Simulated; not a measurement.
# P3N: one candidate of a structure search, part 2 of 2

The task: take a trial cell of P3N to zero force and stress.

DFT PBE, scalar-relativistic, plane waves, PAW. Earlier steps stand in the parts before.

## 5. Coarse relaxation, continued

The end of the coarse run is made exact in the group found at a tolerance of 0.06 Å and reduced to its primitive cell. The moments had died out, so spin is switched off.

input.yaml

```yaml
crystal:
  lattice:
    - [3.6948625498, 0.0, 0.0]
    - [0.0, 3.6948625498, 0.0]
    - [0.0, 0.0, 3.6948625498]
  atoms:
    - { symbol: P, position: [0.5, 0.0, 0.5] }
    - { symbol: P, position: [0.0, 0.5, 0.5] }
    - { symbol: P, position: [0.5, 0.5, 0.0] }
    - { symbol: "N", position: [0.0, 0.0, 0.0] }
basis:
  ecutwfc: 420
kpoints:
  mp_grid: { grid: [6, 6, 6] }
hamiltonian:
  xc: pbe
scf:
  occupations: { method: gaussian, width: 0.1 }
  lower_state_search: "off"
output:
  forces: true
  stress: true
  eigenvalues: true
relax:
  adjacent_minimum: "off"
  f_tol: 0.04
  max_steps: 70
  cell: { stress_tol: 0.4 }
```

Run with:

```
> dft run input.yaml --threads 1 --pin off --max-ram 2048MiB --backend cpu --events-out ev --progress --plain --runs-dir out
```

Log (excerpt; [...] marks lines left out):

```text
[...]
relax step   3: F+E_penalty+E_count = -2644.75690755 eV  Δ(F+E_penalty+E_count) = +3.792e-4 eV  max|allowed force component| = 7.313e-31 eV/Å  Δτ_max = 0.0000 Å  P = -0.269 GPa  Ω = 50.120 Å³  stress off target by 2.69e-1 GPa  SCF on the basis re-selected at this cell (its energy is not [...]
SCF converged after 6 iterations
Free energy (F): -2644.756908 eV
[...]
E sigma→0 (E₀):  -2644.748968 eV
Entropy (-TS):   -0.015879 eV (-3.970 meV/atom)
Fermi energy:    10.969818 eV
[...]
--- Forces (eV/Å), atoms counted from 1 ---
  atom   1  P     -0.00000000     0.00000000     0.00000000
  atom   2  P      0.00000000     0.00000000    -0.00000000
  atom   3  P      0.00000000     0.00000000     0.00000000
  atom   4  N      0.00000000    -0.00000000    -0.00000000
[...]
--- Stress (GPa, compression-positive) ---
[...]
  P = ⅓ Tr σ = -0.2693 GPa (-2.693 kbar)
--- Band table (eV; the first three rows and the last of 20) ---
  k-point 0: bands = ["-6.2969", "-0.3736", "3.8850", "3.8850", "4.3360", "4.3360", "4.3360", "10.5513", "10.5513", "10.5513", "12.6478", "12.6478", "12.6478", "14.4193"]
[...]
--- Relaxed structure (2 steps of the walk, 2 accepted, 1 SCFs on fresh bases) ---
  F+E_penalty+E_count = -2644.75690755 eV   max|allowed force component| = 7.313e-31 eV/Å   (the final SCF, on the basis selected at the relaxed cell)
  cell:  # Å, volume = 50.1205 Å³
    - [3.686987462471201, 6.419766481290786e-35, 6.419766481290786e-35]
    - [1.2839532962581572e-34, 3.686987462471201, 8.024708101613482e-36]
    - [6.419766481290786e-35, 8.024708101613482e-36, 3.686987462471201]
  atoms:
    - { symbol: P, position: [0.5, 1.3574097807183581e-37, 0.5] }
    - { symbol: P, position: [-2.03611467107751e-36, 0.5, 0.5] }
    - { symbol: P, position: [0.5, 0.5, 1.3574097807183615e-37] }
    - { symbol: N, position: [2.3075966272211788e-36, -9.501868465028383e-37, -2.7148195614366816e-37] }
```

Run time: 3.5 s. Hardware: 1 thread of Arm Neoverse V1, shared host; peak memory 0.29 GiB.

## 6. Final relaxation

The end of the coarse run is made exact in the group found at a tolerance of 0.06 Å and reduced to its primitive cell.

input.yaml

```yaml
crystal:
  lattice:
    - [3.6869874625, 0.0, 0.0]
    - [0.0, 3.6869874625, 0.0]
    - [0.0, 0.0, 3.6869874625]
  atoms:
    - { symbol: P, position: [0.5, 0.0, 0.5] }
    - { symbol: P, position: [0.0, 0.5, 0.5] }
    - { symbol: P, position: [0.5, 0.5, 0.0] }
    - { symbol: "N", position: [0.0, 0.0, 0.0] }
basis:
  ecutwfc: 420
kpoints:
  mp_grid: { grid: [12, 12, 12] }
hamiltonian:
  xc: pbe
scf:
  occupations: { method: gaussian, width: 0.1 }
output:
  forces: true
  stress: true
  eigenvalues: true
  write_density: true
  write_potential: true
  elf: true
  volumetric_format: npy
relax:
  adjacent_minimum: "off"
  f_tol: 0.01
  max_steps: 80
  cell: { stress_tol: 0.05 }
```

Run with:

```
> dft run input.yaml --threads 1 --pin off --max-ram 2048MiB --backend cpu --events-out ev --progress --plain --runs-dir out
```

Log (excerpt; [...] marks lines left out):

```text
Warning: RAYON_NUM_THREADS=1 ignored (pool sized by the plan → 1); use --threads N
[...]
[... 4 set-up lines as earlier in the session ...]
[...]
Crystal: 4 atoms, lattice volume = 50.120 Å³
Basis set: ecut = 420 eV, 949 PW (Γ), exchange–correlation on 50×50×50 points (8 copies of the dense FFT grid, shifted against one another)
Bands: 14, of which v1, the nominal top of the filled ones, is band 10 counted from 1 (9 counted from 0)
[... 1 set-up line as earlier in the session ...]
Space group: Pm-3m (ITA 221), of the structure as read, at distance tolerance 3.7e-5 Å
k-points: 84 of 1728
[...]
SCF iter   1: F=—  HF=-2644.817410 eV  |F-HF|=—  |Δ(HF+E_count)|=         —  Δρ=6.00e-3  dr2=2.79e-2  ethr=1.77e-3  ⟨swp⟩=6.0  Hψ=7341  notcnv=0
[...]
        0.000000      -0.000000      -0.013342
  P = ⅓ Tr σ = -0.0133 GPa (-0.133 kbar)
--- Band table (eV; the first three rows and the last of 84) ---
  k-point 0: bands = ["-6.2579", "-0.2609", "4.0038", "4.0038", "4.3984", "4.3984", "4.3984", "10.6698", "10.6698", "10.6698", "12.7811", "12.7811", "12.7811", "14.4919"]
[...]
--- Relaxed structure (3 steps of the walk, 3 accepted, 1 SCFs on fresh bases) ---
  F+E_penalty+E_count = -2644.81468488 eV   max|allowed force component| = 1.208e-30 eV/Å   (the final SCF, on the basis selected at the relaxed cell)
  cell:  # Å, volume = 49.7572 Å³
    - [3.6780587416647896, 0.0, -1.2839532962581572e-34]
    - [0.0, 3.6780587416647896, -8.024708101613482e-36]
    - [-1.2839532962581572e-34, -8.024708101613482e-36, 3.6780587416647896]
  atoms:
    - { symbol: P, position: [0.5, -3.4007727273817554e-38, 0.5] }
    - { symbol: P, position: [-1.3016364138148993e-48, 0.5, 0.5] }
    - { symbol: P, position: [0.5, 0.5, -4.250965909264001e-37] }
    - { symbol: N, position: [-6.185969555025775e-50, -3.4007727273941195e-38, 5.271197727485938e-37] }
```

Run time: 17 s. Hardware: 1 thread of Arm Neoverse V1, shared host; peak memory 0.34 GiB.

The steps of the relaxation:

| step | E - E(step 1) (eV/cell) | largest force component (eV/Å) | pressure (GPa) | volume (Å³) |
| --- | --- | --- | --- | --- |
| 1 | 0.0000 | 0.0000 | -0.83 | 50.12 |
| 2 | -0.0012 | 0.0000 | -0.21 | 49.85 |
| 3 | -0.0014 | 0.0000 | 0.00 | 49.76 |
| 4 | -0.0009 | 0.0000 | -0.01 | 49.76 |

Step 1 is the start. Step 4 repeats the geometry before it on a plane-wave basis chosen anew for that cell, so its energy need not be comparable with the rows above.

|  | before | after | change |
| --- | --- | --- | --- |
| a (Å) | 3.687 | 3.678 | -0.2 % |
| b (Å) | 3.687 | 3.678 | -0.2 % |
| c (Å) | 3.687 | 3.678 | -0.2 % |
| volume (Å³/atom) | 12.53 | 12.44 | -0.7 % |
| shortest distance (Å) | 2.607 | 2.601 | -0.2 % |
| space group (0.01 Å) | Pm-3m | Pm-3m | same |

Forces and stress were held to the start's 48 operations: a distortion of lower symmetry was not tested.

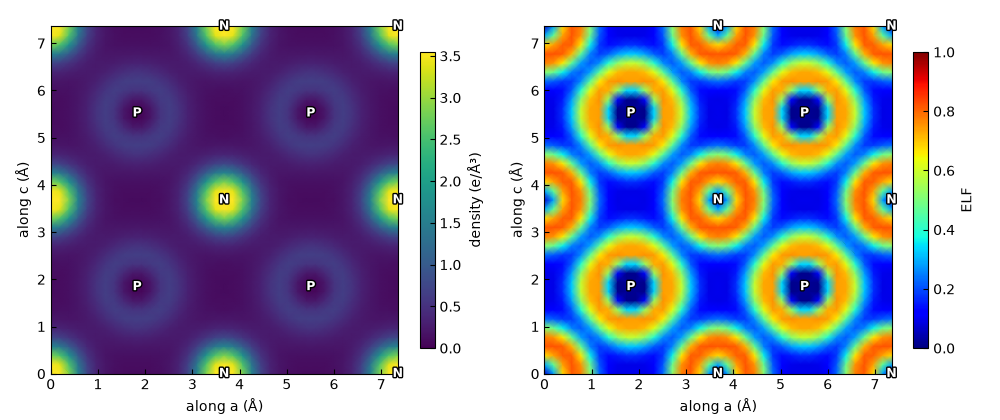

Density (left) and ELF (right) in a lattice plane of the grid's cell (edges 3.68 and 3.68 Å, at 1.000 of the third edge), which holds P and N. Only atoms in the plane are labelled. Both are smooth fields of the valence electrons: close to the nuclei they are not physical.

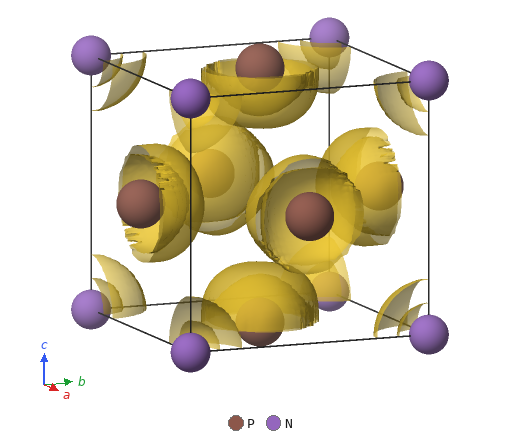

Surface of ELF = 0.75, drawn in one cell.

The highest ELF values outside the cores: 0.82 in the shell around N, 0.6 Å from N; 0.81 in the shell around P, 0.8 Å from P.

## 7. Changing settings: scf.algorithm direct_min, mixing.algorithm broyden, mixing.beta 0.2

input.yaml, as its differences from that of step 6:

```diff
@@ -18,10 +18,8 @@
   occupations: { method: gaussian, width: 0.1 }
+  algorithm: direct_min
+  mixing: { algorithm: broyden, beta: 0.2 }
 output:
   forces: true
+  eigenvalues: true
   stress: true
-  eigenvalues: true
-  write_density: true
-  write_potential: true
-  elf: true
-  volumetric_format: npy
 relax:
```

Run with:

```
> dft run input.yaml --threads 1 --pin off --max-ram 2048MiB --backend cpu --events-out ev --progress --plain --runs-dir out
```

Log (excerpt; [...] marks lines left out):

```text
Warning: RAYON_NUM_THREADS=1 ignored (pool sized by the plan → 1); use --threads N
[...]
[... 4 set-up lines as earlier in the session ...]
[...]
Crystal: 4 atoms, lattice volume = 50.120 Å³
Basis set: ecut = 420 eV, 949 PW (Γ), exchange–correlation on 50×50×50 points (8 copies of the dense FFT grid, shifted against one another)
Bands: 14, of which v1, the nominal top of the filled ones, is band 10 counted from 1 (9 counted from 0)
[... 2 set-up lines as earlier in the session ...]
k-points: 84 of 1728
[...]
SCF iter   1: F=—  HF=-2644.815876 eV  |F-HF|=—  |Δ(HF+E_count)|=         —  Δρ=5.75e-3  dr2=2.51e-2  ethr=1.77e-3  ⟨swp⟩=5.7  Hψ=5308  notcnv=0
[...]
  P = ⅓ Tr σ = -0.0133 GPa (-0.133 kbar)
--- Band table (eV; the first three rows and the last of 84) ---
  k-point 0: bands = ["-6.2579", "-0.2609", "4.0038", "4.0038", "4.3984", "4.3984", "4.3984", "10.6698", "10.6698", "10.6698", "12.7811", "12.7811", "12.7811", "14.4919"]
[...]
--- Relaxed structure (3 steps of the walk, 3 accepted, 1 SCFs on fresh bases) ---
  F+E_penalty+E_count = -2644.81468489 eV   max|allowed force component| = 4.963e-30 eV/Å   (the final SCF, on the basis selected at the relaxed cell)
  cell:  # Å, volume = 49.7572 Å³
    - [3.678058495038407, 4.481297930494779e-34, -1.1234591342258874e-34]
    - [4.481297930494779e-34, 3.678058495038407, 0.0]
    - [-1.1234591342258874e-34, 0.0, 3.678058495038407]
  atoms:
    - { symbol: P, position: [0.49999999999999994, -3.4007727269695315e-38, 0.49999999999999994] }
    - { symbol: P, position: [-1.6357320025764237e-47, 0.49999999999999994, 0.49999999999999994] }
    - { symbol: P, position: [0.49999999999999994, 0.49999999999999994, -4.25096590926817e-37] }
    - { symbol: N, position: [2.607386167443364e-47, -3.400772727143587e-38, 5.271197727503412e-37] }
```

Run time: 32 s. Hardware: 1 thread of Arm Neoverse V1, shared host; peak memory 0.4 GiB.

| run | ending | energy change | pressure (GPa) | gap (eV) | force (eV/Å) | cycles | time |
| --- | --- | --- | --- | --- | --- | --- | --- |
| step 6 | converged | 0 | 0.0 | 0.00 | 0.00 | - | 17 s |
| variant | converged | 0.0 meV/atom | 0.0 | 0.00 | 0.00 | - | 32 s |

Same state: the changed solver and mixing leaves the energy within 0.5 meV/atom.

## 8. Summary of results

This closing draws on all 2 parts. Changes of volume or cell count from the first structure of part 1.

| quantity | value |
| --- | --- |
| symmetry at the end (tolerance 0.05 Å) | space group Pm-3m (No. 221) |
| conventional cell | a = 3.678 Å, b = 3.678 Å, c = 3.678 Å, α = 90.00°, β = 90.00°, γ = 90.00° |
| volume | 12.44 Å³/atom |
| energy over the elements (uncorrected; H, N, O, F and Cl as molecules), black P | +1.56 eV/atom |
| gap on the mesh | none (metal) |

The space group Pm-3m (No. 221) is kept, and the volume per atom shrinks by 27.9 % from the first guess. The formation energy is positive, so the separate elements lie lower. No finished test with a distortion of lower symmetry is shown, so the end may be a saddle point. Some metallic runs here have no spin polarisation while others do, so their energies compare only roughly. Other magnetic orders were not searched.
